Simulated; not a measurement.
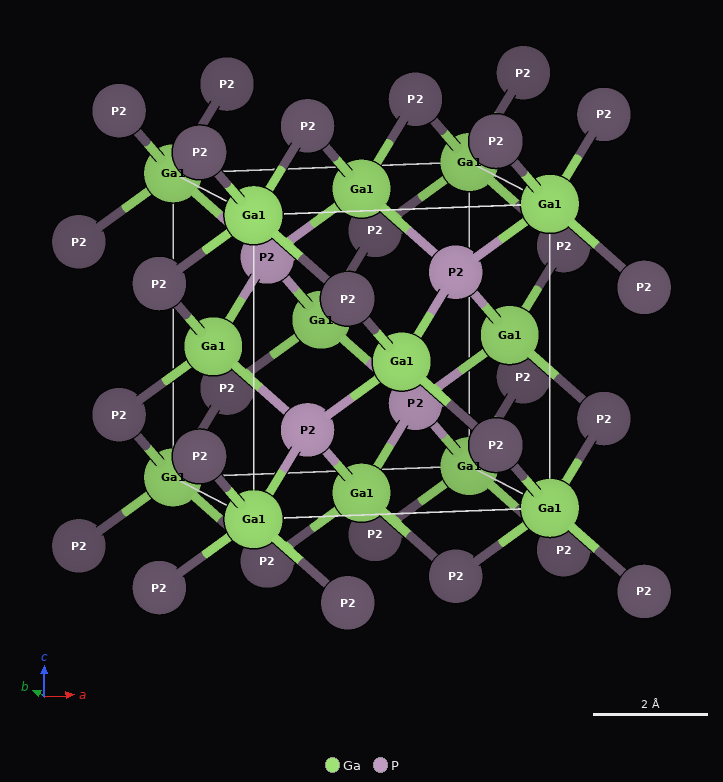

Fig. 1: The input geometry (ball-and-stick view of the cell 4 times as large as that of the calculation, set on its symmetry axes, seen slightly off an axis; neighbours outside the cell are drawn fainter; atoms are numbered from 1 in the order of the input).

# GaP: geometry relaxation

System: GaP (F-43m, 2 atoms in the cell).
Method: DFT PBE, scalar-relativistic, plane waves, PAW, no spin polarisation.

The structure derives from an entry of the Crystallography Open Database. It belongs to a series of runs on one base structure; here: relaxed again at 4 GPa on a finer mesh. Figures and captions count atoms from 1; the log counts them from 0 in places.

**Input**
```yaml
crystal:
  lattice:
    - [0.0, 2.7104211277, 2.7104211277]
    - [2.7104211277, 0.0, 2.7104211277]
    - [2.7104211277, 2.7104211277, 0.0]
  atoms:
    - { symbol: Ga, position: [0.0, 0.0, 0.0] }
    - { symbol: P, position: [0.75, 0.75, 0.75] }
basis:
  ecutwfc: 420
kpoints:
  mp_grid: { grid: [10, 10, 10] }
hamiltonian:
  xc: pbe
scf:
  occupations: { method: fixed }
output:
  forces: true
  stress: true
  eigenvalues: true
relax:
  adjacent_minimum: "off"
  f_tol: 0.001
  max_steps: 60
  cell: { stress_tol: 0.02, p_target: 4.0 }
```

Run as:
```bash
dft run input.yaml --threads 1 --pin off --max-ram 3072MiB --backend cpu --events-out ev --progress --plain --runs-dir out
```

**The program's output**
```
Engine: dft, aarch64-unknown-linux-gnu
Pseudopotentials: kind: paw
Pseudopotential: Ga, paw, valence charge 13, recommended cutoff 420 eV (normal), Ga.paw
Pseudopotential: P, paw, valence charge 5, recommended cutoff 420 eV (normal), P.paw
Functional definition: PBE
  parameter kappa = 0.804
  parameter beta = 0.06672455060314922
  exchange = pbe_x(kappa = kappa, mu = beta*pi^2/3)
  correlation = pbe_c(beta = beta)
Crystal: 2 atoms, lattice volume = 39.824 Å³
Basis set: ecut = 420 eV, 749 PW (Γ), exchange–correlation on 54×54×54 points (8 copies of the dense FFT grid, shifted against one another)
Bands: 13, of which v1, the nominal top of the filled ones, is band 9 counted from 1 (8 counted from 0)
Symmetry: 24 space group operations
Space group: F-43m (ITA 216), of the structure as read, at distance tolerance 3.4e-5 Å
k-points: 47 of 1000 (time reversal used)
Non-local potential: Ga, projectors of the file, l = 0: 2, l = 1: 2, l = 2: 3, l = 3: 1
Non-local potential: P, projectors of the file, l = 0: 2, l = 1: 2, l = 2: 2
PAW form: soft (Blöchl's): semilocal exchange-correlation on the pseudo side does not see the compensation charge
PAW one-centre angular grid: Ga, 590 points (default); XC on 64 Gauss nodes
PAW one-centre angular grid: P, 110 points (default); XC on 64 Gauss nodes
Initial density: superposition of atomic densities (neutral atoms: chi_scale 0, normalization atom), corrected by the library's trained network
Initial wavefunctions: pseudopotential atomic-orbital guess
Functional: x = pbe(κ = 0.804, μ = 0.2195149727645171), c = pbe(β = 0.06672455060314922)
SCF iter   1: F=—  HF=-4539.537728 eV  |F-HF|=—  |Δ(HF+E_count)|=         —  Δρ=1.60e-3  dr2=1.38e-3  ethr=1.77e-3  ⟨swp⟩=5.0  Hψ=3233  notcnv=0  defer=86
preconditioner: auto → none  [insulator: Δε(μ)=1.565 eV  Ē_g=15.582 eV  n_scr=14 (ndim 8)  ℏωp=25.0 eV  f_vac=0.011  ε∞_Penn≈3.6]
SCF iter   2: F=—  HF=-4539.536762 eV  |F-HF|=—  |Δ(HF+E_count)|=   9.66e-4  Δρ=1.38e-3  dr2=4.91e-4  ethr=7.68e-6  ⟨swp⟩=2.9  Hψ=1607  notcnv=0  defer=93
SCF iter   3: F=—  HF=-4539.536544 eV  |F-HF|=—  |Δ(HF+E_count)|=   2.17e-4  Δρ=4.67e-4  dr2=6.03e-5  ethr=2.73e-6  ⟨swp⟩=2.0  Hψ=1137  notcnv=0  defer=86
SCF iter   4: F=—  HF=-4539.536587 eV  |F-HF|=—  |Δ(HF+E_count)|=   4.27e-5  Δρ=1.26e-4  dr2=4.25e-6  ethr=3.35e-7  ⟨swp⟩=2.0  Hψ=1120  notcnv=0  defer=83
SCF iter   5: F=—  HF=-4539.536587 eV  |F-HF|=—  |Δ(HF+E_count)|=   5.59e-9  Δρ=2.94e-5  dr2=3.56e-7  ethr=2.36e-8  ⟨swp⟩=2.0  Hψ=1026  notcnv=0  defer=83
SCF iter   6: F=-4539.536587 eV  HF=-4539.536587 eV  |F-HF|=8.78e-9  |Δ(HF+E_count)|=   4.49e-7  Δρ=1.17e-5  dr2=3.14e-8  ethr=5.56e-10  ⟨swp⟩=9.1  Hψ=3840  notcnv=0
SCF 1 converged in 6 iterations: F = -4539.536587 eV  dr2 = 3.14e-8
  greatest PAW one-centre occupation: 0.994 electrons in one spin orbital (limit 2), on the Ga atom at site 0 (counted from 0), in its partial waves of l = 2
relax step   1: F+E_penalty+E_count = -4539.53658729 eV  Δ(F+E_penalty+E_count) = +0.000e0 eV  max|allowed force component| = 2.961e-16 eV/Å  Δτ_max = 0.0000 Å  P = +3.998 GPa  Ω = 39.824 Å³  (6 SCF iters, dr2 threshold 1.00e-7 eV, accepted)
Initial density: handed on by an earlier stage of this run
Initial wavefunctions: pseudopotential atomic-orbital guess (no wavefunctions were taken with the density)
iter 1 solved again at ethr=1.28e-6 eV; its pass at ethr=3.10e-3 eV (dr2=2.31e-4 eV) is discarded
SCF iter   1: F=—  HF=-4539.536583 eV  |F-HF|=—  |Δ(HF+E_count)|=         —  Δρ=1.13e-5  dr2=2.88e-8  ethr=1.28e-6  ⟨swp⟩=2.9  Hψ=4805  notcnv=0  defer=93
eigensolver tolerance schedule: the retry pair's looser diagonalisation over-reported the residual by 8021.39 of it (diagonalisation noise at an unbounded share of the residual, at the tolerance the schedule requests for it); recorded, not acted on — ethr = c·dr2/N_el stays at c = 1.0e-1
preconditioner: auto → none  [insulator: Δε(μ)=1.578 eV  Ē_g=15.576 eV  n_scr=14 (ndim 8)  ℏωp=25.0 eV  f_vac=0.007  ε∞_Penn≈3.6]
SCF iter   2: F=—  HF=-4539.536587 eV  |F-HF|=—  |Δ(HF+E_count)|=   4.25e-6  Δρ=3.25e-6  dr2=3.60e-9  ethr=1.60e-10  ⟨swp⟩=3.7  Hψ=1374  notcnv=0  defer=83
SCF iter   3: F=—  HF=-4539.536587 eV  |F-HF|=—  |Δ(HF+E_count)|=   8.83e-9  Δρ=2.22e-6  dr2=1.49e-9  ethr=2.00e-11  ⟨swp⟩=2.0  Hψ=1039  notcnv=0  defer=83
SCF iter   4: F=—  HF=-4539.536587 eV  |F-HF|=—  |Δ(HF+E_count)|=   4.16e-9  Δρ=3.89e-7  dr2=8.91e-11  ethr=8.27e-12  ⟨swp⟩=2.9  Hψ=1046  notcnv=0  defer=83
SCF iter   5: F=—  HF=-4539.536587 eV  |F-HF|=—  |Δ(HF+E_count)|=  1.00e-11  Δρ=1.05e-7  dr2=3.79e-12  ethr=1.00e-12  ⟨swp⟩=2.4  Hψ=839  notcnv=0  defer=83
SCF iter   6: F=-4539.536587 eV  HF=-4539.536587 eV  |F-HF|=3.64e-12  |Δ(HF+E_count)|=  1.00e-11  Δρ=2.76e-8  dr2=3.25e-13  ethr=1.00e-12  ⟨swp⟩=10.2  Hψ=3859  notcnv=0
SCF 2 converged in 6 iterations: F = -4539.536587 eV  dr2 = 3.25e-13
relax step   2: F+E_penalty+E_count = -4539.53658731 eV  Δ(F+E_penalty+E_count) = -2.268e-8 eV  max|allowed force component| = 2.313e-16 eV/Å  Δτ_max = 0.0000 Å  P = +3.998 GPa  Ω = 39.824 Å³  stress off target by 1.68e-3 GPa  SCF on the basis re-selected at this cell (its energy is not comparable with the rows above)  (6 SCF iters)
```

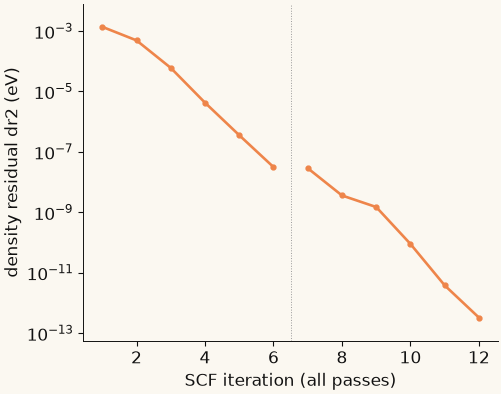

Fig. 2: Convergence of the self-consistent field: density residual dr2 against the SCF iteration. The dotted lines part the SCF passes of the relaxation: geometry steps, rejected trials and re-solves on a re-selected basis. The passes take 6 and 6 iterations.

```
basis re-selected at this cell: Δ(F+E_penalty+E_count) = -2.268e-8 eV, ΔP = +0.000 GPa vs the last step (what re-selecting the basis moved, of the pressure what is left beyond the Pulay correction that the steps carried, after the strain that the cell walked since its last selection, with what the two solves' SCF thresholds leave and, on support functions, any second-order correction that the steps lacked; it is no measure of the basis error at this ecutwfc). This SCF's stress stands 1.68e-3 GPa from its target on what of the cell is left free (relax.cell.stress_tol is 2.00e-2 GPa) and its largest allowed force component is 2.31e-16 eV/Å (relax.f_tol is 1.00e-3 eV/Å): within both
SCF converged after 6 iterations
Free energy (F): -4539.536587 eV
Harris-Foulkes:  -4539.536587 eV  (|F-HF|=3.64e-12)
Internal energy: -4539.536587 eV  (E = F + TS)
E sigma→0 (E₀):  -4539.536587 eV
Fermi energy:    7.293536 eV
--- Per-component energies (eV) ---
  E_band       = -55.183738
  E_kinetic    = 186.828296
  E_local      = -2189.423486  (includes V_loc(G=0)·N_el)
  E_nonlocal   = 458.822122
  E_hartree    = 1013.342260
  E_xc         = -131.055818
  E_vxc        = -119.393111  (∫ρ·V_xc dr)
  E_paw        = -2558.223347  (= ΣΔE_a)
  E_vpaw       = -418.701937  (= ΣTr[D̂ρ^β])
  E_aug_tail   = -0.000113  (compensation charges beyond the density's cutoff)
  E_ewald      = -1319.826501
  E_smearing   = -0.000000  (= −TS)
  E_closure    = 0.000000  (closes the sum)
  Σ components = -4539.536587   (vs F -4539.536587, Δ=0.00e0)
--- Forces (eV/Å), atoms counted from 1 ---
  atom   1  Ga    -0.00000000     0.00000000     0.00000000
  atom   2  P      0.00000000    -0.00000000    -0.00000000
  max |Σ_I F_I| component: 1.30e-16 eV/Å
--- Stress (GPa, compression-positive) ---
        3.998321       0.000000      -0.000000
        0.000000       3.998321       0.000000
       -0.000000       0.000000       3.998321
  P = ⅓ Tr σ = 3.9983 GPa (39.983 kbar)
--- Band table (eV; the first three rows and the last of 47) ---
  k-point 0: bands = ["-7.2644", "-7.2644", "-7.2644", "-7.1595", "-7.1595", "-5.3230", "7.2935", "7.2935", "7.2935", "9.2580", "11.1745", "11.1745", "11.1745"]
  k-point 1: bands = ["-7.2744", "-7.2611", "-7.2611", "-7.1596", "-7.1596", "-5.1898", "6.1112", "7.1349", "7.1349", "9.7945", "11.4162", "11.4162", "11.5270"]
  k-point 2: bands = ["-7.2986", "-7.2531", "-7.2531", "-7.1591", "-7.1591", "-4.8042", "4.2789", "6.7922", "6.7922", "9.6822", "11.8815", "11.8815", "12.9064"]
  k-point 46: bands = ["-7.3721", "-7.2204", "-7.2012", "-7.1780", "-7.1483", "-2.1924", "0.6520", "3.7181", "3.8547", "11.3809", "11.5804", "14.1499", "14.1513"]
--- Relaxed structure (1 steps of the walk, 1 accepted, 1 SCFs on fresh bases) ---
  F+E_penalty+E_count = -4539.53658731 eV   max|allowed force component| = 2.313e-16 eV/Å   (the final SCF, on the basis selected at the relaxed cell)
  cell:  # Å, volume = 39.8236 Å³
    - [0.0, 2.7104211277, 2.7104211277]
    - [2.7104211277, 0.0, 2.7104211277]
    - [2.7104211277, 2.7104211277, 0.0]
  atoms:
    - { symbol: Ga, position: [0.0, 0.0, 0.0] }
    - { symbol: P, position: [0.7499999999999999, 0.7499999999999999, 0.7499999999999999] }
```

**Trajectory as extended XYZ (Å, eV, eV/Å), 2 frames, from step=1 to step=2**
```
2
Lattice="0.0000 2.7104 2.7104 2.7104 0.0000 2.7104 2.7104 2.7104 0.0000" Properties=species:S:1:pos:R:3:forces:R:3 step=1 energy=-4539.53659 pressure_GPa=4.00
Ga    0.0000    0.0000    0.0000    0.0000   0.0000   0.0000
P     4.0656    4.0656    4.0656    0.0000   0.0000   0.0000
2
Lattice="0.0000 2.7104 2.7104 2.7104 0.0000 2.7104 2.7104 2.7104 0.0000" Properties=species:S:1:pos:R:3:forces:R:3 step=2 energy=-4539.53659 pressure_GPa=4.00
Ga    0.0000    0.0000    0.0000    0.0000   0.0000   0.0000
P     4.0656    4.0656    4.0656    0.0000   0.0000   0.0000
```

**Key numbers**

```json
{"quantity": "outcome", "value": "converged"}
{"quantity": "space group (tolerance 0.01 Å)", "value": "F-43m (216)"}
{"quantity": "electrons treated", "value": "18"}
{"quantity": "free energy", "value": "−4539.5366 eV"}
{"quantity": "Fermi energy", "value": "7.294 eV"}
{"quantity": "gap on the k-point mesh", "value": "1.58 eV"}
{"quantity": "pressure", "value": "4.00 GPa"}
{"quantity": "final volume", "value": "39.82 Å³"}
{"quantity": "largest force (length of the vector) at the end", "value": "under 0.001 eV/Å"}
{"quantity": "final cell", "value": "a = 3.833 Å, b = 3.833 Å, c = 3.833 Å, α = 60.00°, β = 60.00°, γ = 60.00°"}
{"quantity": "hardware", "value": "1 thread of Arm Neoverse V1, 112 GiB of memory available, shared host"}
{"quantity": "wall time", "value": "7.9 s"}
{"quantity": "peak memory", "value": "0.32 GiB"}
```
